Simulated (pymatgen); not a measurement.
# SrSb₂O₆ with part of its Sb replaced by V

SrSb₂O₆ in the monoclinic space group C2/c, a = 12.595 Å, b = 7.414 Å, c = 12.598 Å and β = 109.3° (computed by DFT). Kinematic patterns for Cu Kα₁ radiation (1.5406 Å), with 20 %, 30 % and 50 % of the Sb atoms replaced at random by V. Each pattern is scaled to its strongest line.

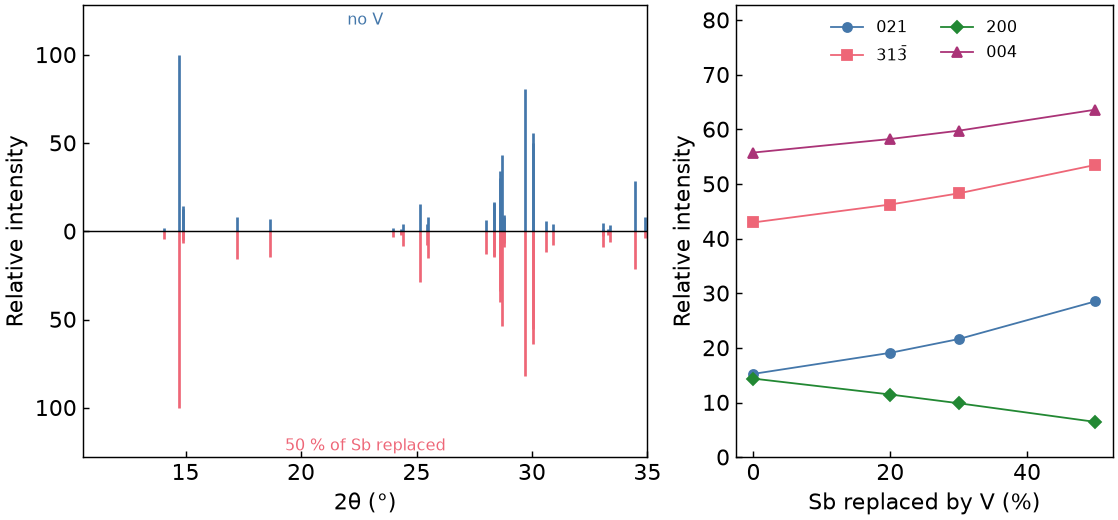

(021) at 25.14° changes most, from 15 % of the strongest line to 29 %. V has 23 electrons, Sb 51, so the site scatters X-rays less strongly, and lines in which it adds to or cancels the other atoms grow or fade. The cell was kept fixed, so the lines stay where they are; in a real solid solution the lattice constants would change too and shift them. The run says nothing on whether this crystal structure is the stable one.

What the underlying runs cost (pymatgen, X-ray powder pattern, SrSb2O6): 4 runs, 2.8 to 3 s each, on 1 thread of Arm Neoverse N1, shared host.
